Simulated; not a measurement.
**Field-gradient calculation, with input and output: SrGa$_{2}$**

SrGa$_{2}$ (P6/mmm, 3 atoms in the cell), computed with DFT, PBEsol, PAW with the program's default frozen-core files, scalar-relativistic, no spin polarisation.

The structure derives from a Materials Project entry. It belongs to a series of runs on one base structure; here: shortest bond scaled by 1, PAW files. Figures and captions count atoms from 1; the log counts them from 0 in places.

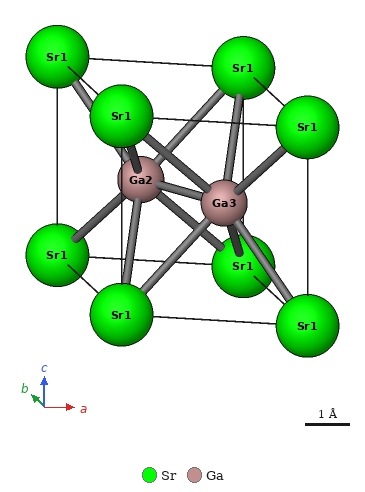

Fig. 1: The structure as given in the input (ball-and-stick view of the cell of the calculation, seen slightly off an axis; atoms are numbered from 1 in the order of the input). An atom can appear more than once, as a periodic image.

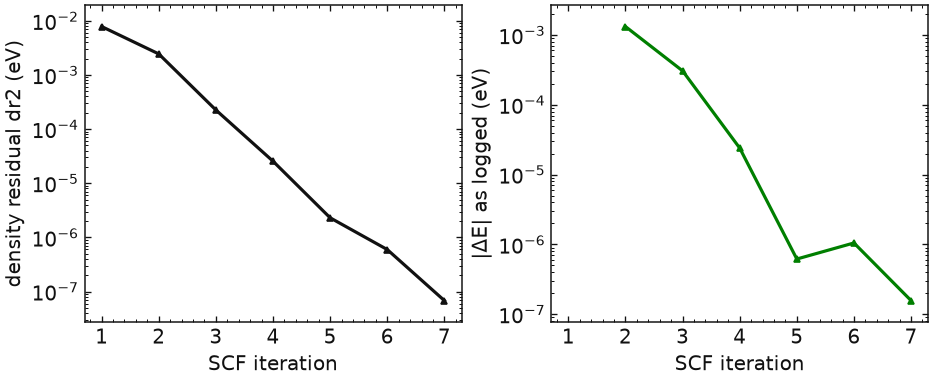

Fig. 2: Convergence of the self-consistent field: density residual dr2 and size of the energy change against the SCF iteration. The residual falls at every step.

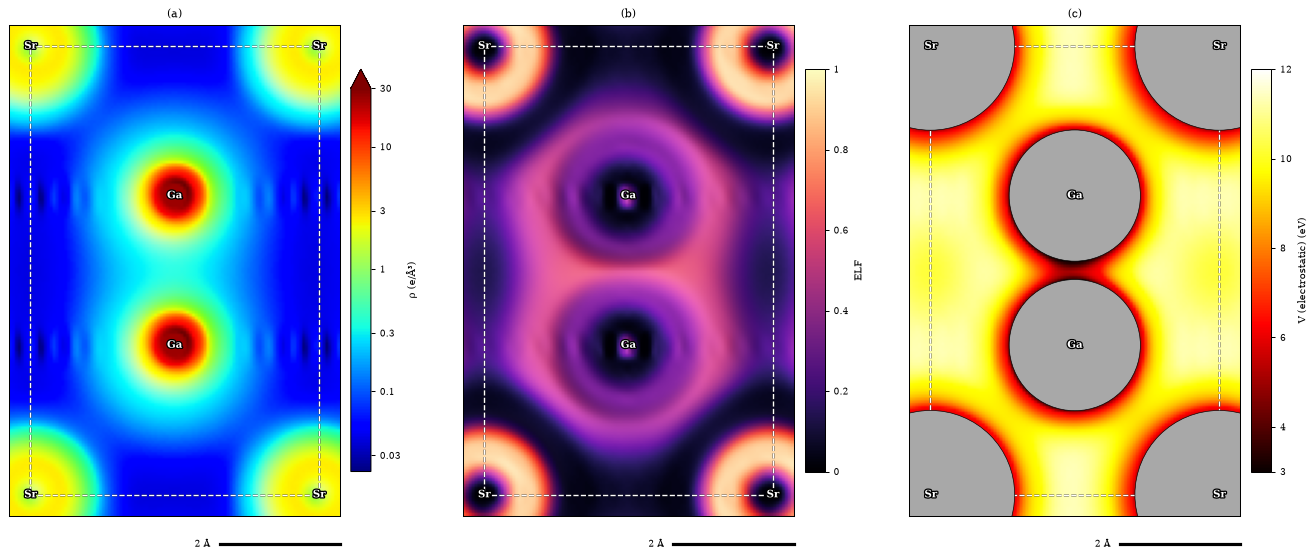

Fig. 3: (a) valence pseudo-density; (b) electron localisation function; (c) electrostatic potential (local pseudopotential plus Hartree) felt by an electron on the (110) plane of the conventional cell. Grey discs, where drawn, cover atomic cores. The section cuts through Sr and Ga sites. Ga–Ga (2.49 Å): ρ is about 0.37 e/Å³ halfway; the ELF is about 0.55 at the midpoint (no localised pair between them). Sr–Ga (3.46 Å): ρ is about 0.09 e/Å³ halfway; the ELF is about 0.20 at the midpoint and 0.05 at its lowest between the atoms (no localised pair between them). Away from the nuclei the density in this plane falls to 0.02 e/Å³ at its lowest. The strong features right at Sr lie inside the PAW spheres (semicore, d or f shells) and say nothing about bonding. Outside the cores the potential energy rises away from the atoms and is highest about 2.2 Å from the nearest atoms; outside the discs it spans about 8 eV, and its zero is arbitrary. Core electrons are frozen (PAW), so the fields are smoothed inside the atomic spheres.

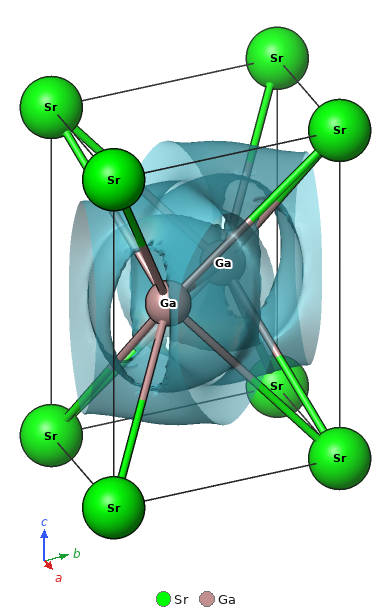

Fig. 4: Isosurface of the ELF at 0.45 (cyan), seen slightly off an axis. Only the valence region is drawn (cores and ρ < 0.01 e/Å³ removed). Sticks mark near contacts. The outline is the cell set on symmetry axes. Profiles from the grid: Ga–Ga (2.49 Å): the ELF is about 0.55 at the midpoint (no localised pair between them). Sr–Ga (3.46 Å): the ELF is about 0.20 at the midpoint and 0.05 at its lowest between the atoms (no localised pair between them).

The input and output of the run follow.

**The input**
```yaml
crystal:
  lattice:
    - [4.3078587094, 0.0, 0.0]
    - [-2.1539293547, 3.7307150782, 0.0]
    - [0.0, 0.0, 4.80054429]
  atoms:
    - { symbol: Sr, position: [0.0, 0.0, 0.0] }
    - { symbol: Ga, position: [0.3333333333, 0.6666666667, 0.5] }
    - { symbol: Ga, position: [0.6666666667, 0.3333333333, 0.5] }
kpoints:
  mp_grid: { grid: [8, 8, 6] }
scf:
  occupations: { method: fermi_dirac, width: 0.05 }
hamiltonian:
  xc: pbesol
  pseudopotentials: { kind: paw }
output:
  forces: true
  stress: true
  eigenvalues: true
  efg: { contact_densities: true }
  populations: true
  write_density: true
  write_potential: true
  elf: true
  volumetric_format: npy
```

Launched with:
```bash
dft run input.yaml --threads 1 --pin off --max-ram 3072MiB --backend cpu --events-out ev --progress --plain --runs-dir out
```

**What the program printed**
```
Sr: output.efg is read without spin–orbit coupling, which moves field gradients at and beside such atoms by some per cent and up to a factor of two; PAW files take it under magnetization.noncollinear and magnetization.spin_orbit
Engine: dft, x86_64-unknown-linux-gnu
Pseudopotentials: kind: paw
Pseudopotential: Sr, paw, valence charge 10, recommended cutoff 420 eV (normal), Sr.paw
Pseudopotential: Ga, paw, valence charge 13, recommended cutoff 420 eV (normal), Ga.paw
Functional definition: PBEsol
  exchange = pbesol_x
  correlation = pbesol_c
Crystal: 3 atoms, lattice volume = 77.151 Å³
Basis set: ecut = 420 eV, 1499 PW (Γ), exchange–correlation on 60×60×72 points (8 copies of the dense FFT grid, shifted against one another)
Bands: 22, of which v1, the nominal top of the filled ones, is band 18 counted from 1 (17 counted from 0)
Symmetry: 24 space group operations
Space group: P6/mmm (ITA 191), of the structure as read, at distance tolerance 4.3e-5 Å
k-points: 40 of 384
Non-local potential: Sr, projectors of the file, l = 0: 3, l = 1: 2, l = 2: 2
Non-local potential: Ga, projectors of the file, l = 0: 2, l = 1: 2, l = 2: 3, l = 3: 1
PAW form: soft (Blöchl's): semilocal exchange-correlation on the pseudo side does not see the compensation charge
PAW frozen core: Sr, regenerated for the run's functional, and the local potential with it (the file was generated under x = pbe(κ = 0.804, μ = 0.2195149727645171), c = pbe(β = 0.06672455060314922))
PAW frozen core: Ga, regenerated for the run's functional, and the local potential with it (the file was generated under x = pbe(κ = 0.804, μ = 0.2195149727645171), c = pbe(β = 0.06672455060314922))
PAW one-centre angular grid: Sr, 110 points (default); XC on 64 Gauss nodes
PAW one-centre angular grid: Ga, 590 points (default); XC on 64 Gauss nodes
Initial density: superposition of atomic densities (neutral atoms: chi_scale 0, normalization atom), corrected by the library's trained network
Initial wavefunctions: pseudopotential atomic-orbital guess
Functional: x = pbesol(κ = 0.804, μ = 0.12345679012345678), c = pbesol(β = 0.046)
SCF iter   1: F=—  HF=-10980.172515 eV  |F-HF|=—  |Δ(HF+E_count)|=         —  Δρ=3.44e-3  dr2=7.82e-3  ethr=1.77e-3  ⟨swp⟩=7.0  Hψ=4654  notcnv=0
preconditioner: auto → Resta (q_TF=auto, 2.403 Å⁻¹)  ε∞=3.7  [insulator: Δε(μ)=0.154 eV  Ē_g=15.135 eV  σ=0.050 eV  W_gap=0.53  n_scr=20 (ndim 8)  ℏωp=24.7 eV  f_vac=0.000  D(μ)=1.25/eV (n_scr^D=8)  ε∞_Penn≈3.7]
SCF iter   2: F=—  HF=-10980.171199 eV  |F-HF|=—  |Δ(HF+E_count)|=   1.32e-3  Δρ=1.72e-3  dr2=2.44e-3  ethr=2.17e-5  ⟨swp⟩=2.1  Hψ=1875  notcnv=0
SCF iter   3: F=—  HF=-10980.170893 eV  |F-HF|=—  |Δ(HF+E_count)|=   3.06e-4  Δρ=4.66e-4  dr2=2.25e-4  ethr=6.77e-6  ⟨swp⟩=1.5  Hψ=900  notcnv=0
SCF iter   4: F=—  HF=-10980.170869 eV  |F-HF|=—  |Δ(HF+E_count)|=   2.40e-5  Δρ=2.06e-4  dr2=2.55e-5  ethr=6.25e-7  ⟨swp⟩=2.0  Hψ=1499  notcnv=0
SCF iter   5: F=—  HF=-10980.170869 eV  |F-HF|=—  |Δ(HF+E_count)|=   6.18e-7  Δρ=4.86e-5  dr2=2.30e-6  ethr=7.10e-8  ⟨swp⟩=2.0  Hψ=1438  notcnv=0
SCF iter   6: F=—  HF=-10980.170868 eV  |F-HF|=—  |Δ(HF+E_count)|=   1.05e-6  Δρ=2.64e-5  dr2=5.96e-7  ethr=6.38e-9  ⟨swp⟩=2.0  Hψ=1348  notcnv=0
SCF iter   7: F=-10980.170868 eV  HF=-10980.170868 eV  |F-HF|=8.80e-8  |Δ(HF+E_count)|=   1.57e-7  Δρ=8.26e-6  dr2=6.81e-8  ethr=2.78e-10  ⟨swp⟩=8.2  Hψ=7144  notcnv=0
SCF 1 converged in 7 iterations: F = -10980.170868 eV  dr2 = 6.81e-8
  greatest PAW one-centre occupation: 0.994 electrons in one spin orbital (limit 2), on the Ga atom at site 2 (counted from 0), in its partial waves of l = 2
SCF converged after 7 iterations
Free energy (F): -10980.170868 eV
Harris-Foulkes:  -10980.170868 eV  (|F-HF|=8.80e-8)
Internal energy: -10980.161043 eV  (E = F + TS)
E sigma→0 (E₀):  -10980.165956 eV
Entropy (-TS):   -0.009825 eV (-3.275 meV/atom)
Fermi energy:    7.933330 eV
--- Per-component energies (eV) ---
  E_band       = -204.052853
  E_kinetic    = 476.372327
  E_local      = -4967.176321  (includes V_loc(G=0)·N_el)
  E_nonlocal   = 1049.842594
  E_hartree    = 2184.976822
  E_xc         = -309.429178
  E_vxc        = -278.506804  (∫ρ·V_xc dr)
  E_paw        = -6537.803328  (= ΣΔE_a)
  E_vpaw       = -854.555547  (= ΣTr[D̂ρ^β])
  E_aug_tail   = -0.000221  (compensation charges beyond the density's cutoff)
  E_ewald      = -2878.804041
  E_core_change = 1.860303  (= ΣΔE_core)
  E_smearing   = -0.009825  (= −TS)
  E_closure    = -0.000000  (closes the sum)
  Σ components = -10980.170868   (vs F -10980.170868, Δ=0.00e0)
--- Forces (eV/Å), atoms counted from 1 ---
  atom   1  Sr    -0.00000000     0.00000000     0.00000000
  atom   2  Ga    -0.00000000    -0.00000000    -0.00000000
  atom   3  Ga     0.00000000     0.00000000     0.00000000
  max |Σ_I F_I| component: 1.85e-17 eV/Å
--- Stress (GPa, compression-positive) ---
       -1.058665      -0.000000       0.000000
       -0.000000      -1.058665       0.000000
        0.000000       0.000000      -1.349173
  P = ⅓ Tr σ = -1.1555 GPa (-11.555 kbar)
--- PAW observables at the nuclei: V_zz in 10²¹ V/m², potentials from the cell's mean, atoms counted from 1 ---
  atom   1  Sr V_zz =    -0.255144   η = 0.0000   by run symmetry: allowed
            electrostatic potential = -5508.547819 V   contact ρ = 400385.456780 e/Å³
  atom   2  Ga V_zz =    +3.185508   η = 0.0000   by run symmetry: allowed
            electrostatic potential = -4131.290340 V   contact ρ = 187057.524258 e/Å³
  atom   3  Ga V_zz =    +3.185508   η = 0.0000   by run symmetry: allowed
            electrostatic potential = -4131.290340 V   contact ρ = 187057.524258 e/Å³
--- Band table (eV; the first three rows and the last of 40) ---
  k-point 0: bands = ["-27.3281", "-9.3761", "-9.3140", "-9.3140", "-6.6454", "-6.5564", "-6.5564", "-6.5368", "-6.5368", "-6.3803", "-6.3803", "-6.3098", "-6.3098", "-6.2784", "-0.9918", "7.2169", "8.1617", "8.1617", "8.2916", "9.0859", "12.1630", "12.1630"]
  k-point 1: bands = ["-27.3278", "-9.3942", "-9.3132", "-9.3132", "-6.6442", "-6.5564", "-6.5564", "-6.5374", "-6.5374", "-6.3818", "-6.3818", "-6.3083", "-6.3083", "-6.2776", "-0.8599", "6.0700", "8.2937", "8.2937", "9.1843", "9.4824", "11.2265", "11.2265"]
  k-point 2: bands = ["-27.3272", "-9.4299", "-9.3114", "-9.3114", "-6.6417", "-6.5563", "-6.5563", "-6.5384", "-6.5384", "-6.3845", "-6.3845", "-6.3054", "-6.3054", "-6.2760", "-0.5642", "4.8883", "8.6295", "8.6295", "9.4186", "10.5581", "10.5581", "10.8599"]
  k-point 39: bands = ["-27.3168", "-9.4427", "-9.4008", "-9.3943", "-6.7851", "-6.6379", "-6.6093", "-6.5801", "-6.4458", "-6.4018", "-6.3004", "-6.2728", "-6.2718", "-6.1022", "1.5911", "2.3955", "5.7411", "7.3029", "7.5020", "11.3002", "12.1696", "13.1486"]
--- Löwdin populations: 3 sites ---
  site symbol       q [e]
     0     Sr      8.2610
     1     Ga     13.7705
     2     Ga     13.7705
  spilling = 0.005499 (of n_electrons = 36.000000)
```

**File populations.tsv**
```
# site	symbol	l	j	q
# orbitals = lowdin
# n_electrons = 36.000000
# spilling = 0.005499
0	Sr	0_4S	-	1.948826
0	Sr	0_5S	-	0.335251
0	Sr	1_4P	-	5.976927
1	Ga	0_4S	-	1.184470
1	Ga	1_4P	-	2.601498
1	Ga	2_3D	-	9.984554
2	Ga	0_4S	-	1.184470
2	Ga	1_4P	-	2.601498
2	Ga	2_3D	-	9.984554
```

**File rho_z.tsv**
```
# z_ang	rho[e/angstrom^3]
# format = dft-planar-average/11
# lattice	4.307858709	0.000000000	0.000000000
# lattice	-2.153929355	3.730715078	0.000000000
# lattice	0.000000000	0.000000000	4.800544290
# sites	3
# site	38	0.000000000	0.000000000	0.000000000
# site	31	0.000000000	2.487143385	2.400272145
# site	31	2.153929355	1.243571693	2.400272145
0.000000	4.046037e-1
0.133348	4.013393e-1
0.266697	3.853513e-1
0.400045	3.466364e-1
0.533394	2.869477e-1
0.666742	2.212587e-1
0.800091	1.668107e-1
0.933439	1.325165e-1
1.066788	1.183142e-1
1.200136	1.201105e-1
1.333485	1.343243e-1
1.466833	1.604881e-1
1.600181	2.015318e-1
1.733530	2.672606e-1
1.866878	3.925561e-1
2.000227	6.707620e-1
2.133575	1.207408e0
2.266924	1.879161e0
2.400272	2.207973e0
2.533621	1.879161e0
2.666969	1.207408e0
2.800318	6.707620e-1
2.933666	3.925561e-1
3.067014	2.672606e-1
3.200363	2.015318e-1
3.333711	1.604881e-1
3.467060	1.343243e-1
3.600408	1.201105e-1
3.733757	1.183142e-1
3.867105	1.325165e-1
4.000454	1.668107e-1
4.133802	2.212587e-1
4.267150	2.869477e-1
4.400499	3.466364e-1
4.533847	3.853513e-1
4.667196	4.013393e-1
```

**File v_z.tsv**
```
# z_ang	v_es[eV]	v_tot[eV]
# format = dft-planar-average/11
# xc	pbesol
# density_cutoff_ev	1680
# datasets	Sr=:simpson_from_first_knot:soft:shift=-676267	Ga=:simpson_from_first_knot:soft:shift=-1252651
# lattice	4.307858709	0.000000000	0.000000000
# lattice	-2.153929355	3.730715078	0.000000000
# lattice	0.000000000	0.000000000	4.800544290
# sites	3
# site	38	0.000000000	0.000000000	0.000000000
# site	31	0.000000000	2.487143385	2.400272145
# site	31	2.153929355	1.243571693	2.400272145
0.000000	-5.507756e0	-1.506447e1
0.133348	-4.852586e0	-1.433732e1
0.266697	-3.028519e0	-1.231782e1
0.400045	-4.399517e-1	-9.460098e0
0.533394	2.344424e0	-6.384924e0
0.666742	4.768507e0	-3.684826e0
0.800091	6.510264e0	-1.707241e0
0.933439	7.574693e0	-4.813571e-1
1.066788	8.164131e0	1.524222e-1
1.200136	8.398472e0	2.883397e-1
1.333485	8.242772e0	-1.098103e-1
1.466833	7.552870e0	-1.187925e0
1.600181	6.257715e0	-2.989544e0
1.733530	4.681895e0	-5.142066e0
1.866878	3.225568e0	-7.221510e0
2.000227	2.070168e0	-8.969631e0
2.133575	1.247358e0	-1.025739e1
2.266924	7.566511e-1	-1.103672e1
2.400272	5.939954e-1	-1.129490e1
2.533621	7.566511e-1	-1.103672e1
2.666969	1.247358e0	-1.025739e1
2.800318	2.070168e0	-8.969631e0
2.933666	3.225568e0	-7.221510e0
3.067014	4.681895e0	-5.142066e0
3.200363	6.257715e0	-2.989544e0
3.333711	7.552870e0	-1.187925e0
3.467060	8.242772e0	-1.098103e-1
3.600408	8.398472e0	2.883397e-1
3.733757	8.164131e0	1.524222e-1
3.867105	7.574693e0	-4.813571e-1
4.000454	6.510264e0	-1.707241e0
4.133802	4.768507e0	-3.684826e0
4.267150	2.344424e0	-6.384924e0
4.400499	-4.399517e-1	-9.460098e0
4.533847	-3.028519e0	-1.231782e1
4.667196	-4.852586e0	-1.433732e1
```

**Results in brief**

- outcome: converged
- space group (tolerance 0.01 Å): P6/mmm (191)
- electrons treated: 36
- free energy: −10980.1709 eV
- Fermi energy: 7.933 eV
- pressure: −1.16 GPa
- field gradient V_zz (10²¹ V/m²): Sr −0.26, Ga 3.19, Ga 3.19
- largest force (length of the vector): under 0.001 eV/Å
- hardware: 1 thread of Intel Xeon @ 2.50GHz (Skylake/Cascade Lake), 16 GiB of memory available, shared host
- wall time: 8.3 s
- peak memory: 0.56 GiB

**Remarks**

Warnings of the run: the field gradients leave out spin–orbit coupling.
